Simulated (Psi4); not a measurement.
# CH2ClF (chlorofluoromethane): B3LYP/6-31G(d) (spherical functions)

What is the vertical electron affinity of CH2ClF (chlorofluoromethane) at B3LYP/6-31G* (spherical functions)? 

The results are computed with Psi4 1.11.

1 further run of the same task is left out (set aside as unsound or not needed).

**Experimental background.**

From NIST CCCBDB, for the gas: dipole moment 1.82 D.

The results are compared with them further down.

## Step 1: The molecule

The species is CH2ClF (5 atoms), meant as a singlet with charge 0. SMILES: `FCCl`. The shape is that of a PBE0-D4/def2-TZVP optimisation.

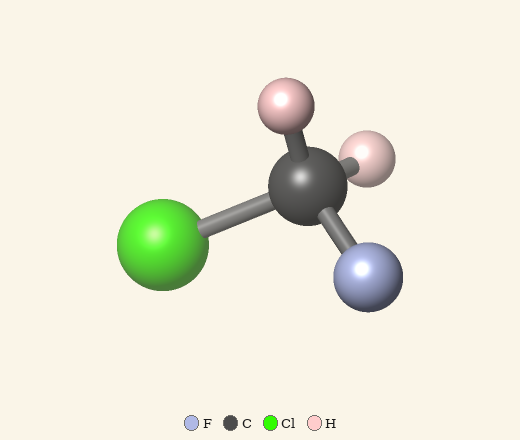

The structure, seen from a chosen angle (fluorine light blue, carbon dark grey, chlorine green, hydrogen pink).

## Step 2: Energy and gradient at B3LYP/6-31G(d) (spherical functions)

Contents of ch2clf.json:

```json
{
 "schema_name": "qcschema_input",
 "schema_version": 1,
 "molecule": {
  "schema_name": "qcschema_molecule",
  "schema_version": 2,
  "symbols": ["F", "C", "Cl", "H", "H"],
  "geometry": [-1.83388472, 1.05922929, 1.44847507, 0.15790551, 0.16879034, 0.1097364, -0.79929746, -2.32982444, -1.88606006, 1.5724978, -0.57183113, 1.408942, 0.90275996, 1.67367374, -1.08107452],
  "molecular_charge": 0,
  "molecular_multiplicity": 1,
  "fix_symmetry": "c1"
 },
 "driver": "gradient",
 "model": {
  "method": "b3lyp",
  "basis": "6-31G*"
 },
 "keywords": {
  "puream": true,
  "e_convergence": 1e-09,
  "d_convergence": 1e-08,
  "scf_type": "pk",
  "dft_radial_points": 99,
  "dft_spherical_points": 590,
  "scf_properties": ["MAYER_INDICES", "DIPOLE", "LOWDIN_CHARGES"]
 }
}
```

The run is started by

```console
$ psi4 --qcschema ch2clf.json -n 1 --memory 2200MB
```

stdout:

```text
[...]
  Running in c1 symmetry.
[...]
  Nuclear repulsion =  101.669889247299878
[...]
  Multiplicity = 1
[...]
  Nalpha       = 17
  Nbeta        = 17
[...]
    Number of basis functions: 50
[...]
   @RKS iter   1:  -599.28406285653898   -1.99549e-01   6.07971e-03 DIIS/ADIIS
[...]
   @RKS iter  10:  -599.32612502397672   -7.95808e-13   3.46517e-09 DIIS
[...]
    Orbital Energies [Eh]
    ---------------------
    Doubly Occupied:
       1A   -101.527996     2A    -24.701049     3A    -10.320723
       4A     -9.462325     5A     -7.225242     6A     -7.215738
       7A     -7.215154     8A     -1.223956     9A     -0.868070
      10A     -0.685277    11A     -0.530398    12A     -0.526487
      13A     -0.489417    14A     -0.379979    15A     -0.374183
      16A     -0.325039    17A     -0.309232
[...]
  @RKS Final Energy:  -599.32612502397672
   => Energetics <=
    Nuclear Repulsion Energy =            101.6698892472998779
    One-Electron Energy =               -1029.3928779472744282
    Two-Electron Energy =                 364.6282928230696712
    DFT Exchange-Correlation Energy =     -36.2314291470717791
    Empirical Dispersion Energy =           0.0000000000000000
    VV10 Nonlocal Energy =                  0.0000000000000000
    Total Energy =                       -599.3261250239766014
[...]
 Multipole Moments:
 ------------------------------------------------------------------------------------
     Multipole            Electronic (a.u.)      Nuclear  (a.u.)        Total (a.u.)
 ------------------------------------------------------------------------------------
 L = 1.  Multiply by 2.5417464519 to convert [e a0] to [Debye]
 Dipole X            :         -1.8845230            2.5379658            0.6534428
 Dipole Y            :         -0.8488515            1.1537883            0.3049368
 Dipole Z            :         -0.2586178            0.3578521            0.0992343
 Magnitude           :                                                    0.7278883
[...]
  -Total Gradient:
     Atom            X                  Y                   Z
    ------   -----------------  -----------------  -----------------
       1        0.005523969522    -0.002505008327    -0.003744344270
       2       -0.004865181358    -0.006893027731    -0.004909786764
       3        0.003785519226     0.010497226787     0.008448422161
       4       -0.002369880478    -0.000031403567    -0.000470598420
       5       -0.002061873955    -0.001065149338     0.000675309559
[...]
```

The result, in JSON:

```text
{
 "driver": "gradient",
 "model": {
  "method": "b3lyp",
  "basis": "6-31G*"
 },
 "success": true,
 "return_result": [0.005523969522066519, -0.002505008326757721, -0.0037443442698383844, -0.004865181357891803, -0.006893027730912153, -0.0049097867638598774, 0.0037855192256115583, 0.01049722678669908, 0.008448422161224003, -0.0023698804776881577, -3.140356692350743e-05, -0.00047059842038098265, -0.002061873954529128, -0.0010651493378830146, 0.0006753095589737412],
 "properties": {
  "calcinfo_nbasis": 50,
  "calcinfo_nmo": 50,
  "calcinfo_nalpha": 17,
  "calcinfo_nbeta": 17,
  "calcinfo_natom": 5,
  "nuclear_repulsion_energy": 101.66988924729988,
  "return_energy": -599.3261250239767,
  "return_gradient": [0.005523969522066519, -0.002505008326757721, -0.0037443442698383844, -0.004865181357891803, -0.006893027730912153, -0.0049097867638598774, 0.0037855192256115583, 0.01049722678669908, 0.008448422161224003, -0.0023698804776881577, -3.140356692350743e-05, -0.00047059842038098265, -0.002061873954529128, -0.0010651493378830146, 0.0006753095589737412],
  "scf_one_electron_energy": -1029.3928779472744,
  "scf_two_electron_energy": 364.62829282306967,
  "scf_xc_energy": -36.23142914707178,
  "scf_dipole_moment": [0.6534428123776175, 0.30493679820278663, 0.09923431490481671],
  "scf_total_energy": -599.3261250239767,
  "scf_total_gradient": [0.005523969522066519, -0.002505008326757721, -0.0037443442698383844, -0.004865181357891803, -0.006893027730912153, -0.0049097867638598774, 0.0037855192256115583, 0.01049722678669908, 0.008448422161224003, -0.0023698804776881577, -3.140356692350743e-05, -0.00047059842038098265, -0.002061873954529128, -0.0010651493378830146, 0.0006753095589737412],
  "scf_iterations": 10
 }
}
```

It took 5.4 s on 1 thread of Intel Xeon 6975P-C (Granite Rapids), shared host; peak memory 0.59 GiB.

## Step 3: The doublet anion: the energy at UB3LYP/6-31G(d) (spherical functions)

Contents of job.inp:

```
memory 2.2 GB

molecule mol {
  -1 2
  F
  C 1 1.354563
  Cl 2 1.766415 1 110.48425
  H 2 1.089325 1 109.25586 3 -118.39153
  H 2 1.089323 4 112.30057 1 121.38929
  symmetry c1
  no_reorient
  no_com
}

set globals {
  basis                6-31G*
  reference            uks
  puream               true
  e_convergence        1e-09
  d_convergence        1e-08
  scf_type             pk
  dft_radial_points    99
  dft_spherical_points 590
  maxiter              100
}

E, wfn = energy('b3lyp', return_wfn=True)
oeprop(wfn, 'QUADRUPOLE', 'LOWDIN_CHARGES', 'MAYER_INDICES')
```

The run is started by

```console
$ psi4 -i job.inp -o job.out -n 1
```

job.out:

```text
[...]
  Running in c1 symmetry.
[...]
  Nuclear repulsion =  101.669878363896174
[...]
  Multiplicity = 2
[...]
  Nalpha       = 18
  Nbeta        = 17
[...]
    Number of basis functions: 50
[...]
   @UKS iter   1:  -599.03412741593968    5.03857e-02   1.07749e-02 DIIS/ADIIS
[...]
   @UKS iter  14:  -599.20113842582271   -1.93268e-12   4.22922e-09 DIIS
[...]
   @S^2 Observed:                7.515900903E-01
[...]
    Orbital Energies [Eh]
    ---------------------
    Alpha Occupied:
       1A   -101.240533     2A    -24.454503     3A     -9.996375
       4A     -9.169918     5A     -6.932020     6A     -6.924836
       7A     -6.924205     8A     -0.978382     9A     -0.583855
      10A     -0.422411    11A     -0.274558    12A     -0.270142
      13A     -0.233128    14A     -0.130533    15A     -0.117223
      16A     -0.055418    17A     -0.040125    18A      0.221199
    Alpha Virtual:
      19A      0.331727    20A      0.362897    21A      0.378026
      22A      0.635255    23A      0.686622    24A      0.693755
      25A      0.695280    26A      0.762217    27A      0.780845
[...]
  @UKS Final Energy:  -599.20113842582271
   => Energetics <=
    Nuclear Repulsion Energy =            101.6698783638961743
    One-Electron Energy =               -1038.5619253921299787
    Two-Electron Energy =                 374.1952153751085461
    DFT Exchange-Correlation Energy =     -36.5043067726974044
    Empirical Dispersion Energy =           0.0000000000000000
    VV10 Nonlocal Energy =                  0.0000000000000000
    Total Energy =                       -599.2011384258227054
[...]
 Multipole Moments:
 ------------------------------------------------------------------------------------
     Multipole            Electronic (a.u.)      Nuclear  (a.u.)        Total (a.u.)
 ------------------------------------------------------------------------------------
 L = 1.  Multiply by 2.5417464519 to convert [e a0] to [Debye]
 Dipole X            :          0.0000069           -0.0000052            0.0000017
 Dipole Y            :         -1.9322364            2.4451299            0.5128935
 Dipole Z            :         -1.8619723            1.3863250           -0.4756474
 Magnitude           :                                                    0.6994999
 L = 2.  Multiply by 1.3450342976 to convert [e a0^2] to [Debye ang]
 Quadrupole XX       :        -26.5415594            5.8455137          -20.6960457
 Quadrupole XY       :          0.0000214           -0.0000163            0.0000051
[...]
```

It took 8.1 s on 1 thread of Intel Xeon 6975P-C (Granite Rapids), shared host; peak memory 0.59 GiB.

## Step 4: Results

At B3LYP/6-31G* (spherical functions):

| quantity | value |
| --- | --- |
| singlet CH2ClF: total energy | -599.32613 Eh |
| singlet CH2ClF: dipole moment | 1.85 D |
| singlet CH2ClF: HOMO energy | -8.41 eV |
| singlet CH2ClF: LUMO energy | 0.75 eV |
| singlet CH2ClF: HOMO–LUMO gap | 9.16 eV |
| singlet CH2ClF: largest force on an atom | 0.720 eV/Å |
| doublet anion: total energy | -599.20114 Eh |
| doublet anion: HOMO energy (highest over α and β) | 6.02 eV |
| doublet anion: LUMO energy (lowest over α and β) | 8.55 eV |
| doublet anion: ⟨S²⟩ | 0.752 |
| vertical electron affinity (to the doublet anion) | -3.401 eV |

The anion lies 3.40 eV (78 kcal/mol) above the neutral: the electron isn't bound at this level, and such a value depends on the basis. Without diffuse functions anions come out too high. The largest force (singlet CH2ClF) is 0.72 eV/Å: the shape isn't a stationary point for this species at this level. At B3LYP/6-31G*: The measured dipole moment is 1.82 D (NIST CCCBDB); the computed value is 0.03 D (1.7 %) too high. The HOMO (doublet anion) lies at positive energy, 6.02 eV; only total energies tell whether the electron is bound.
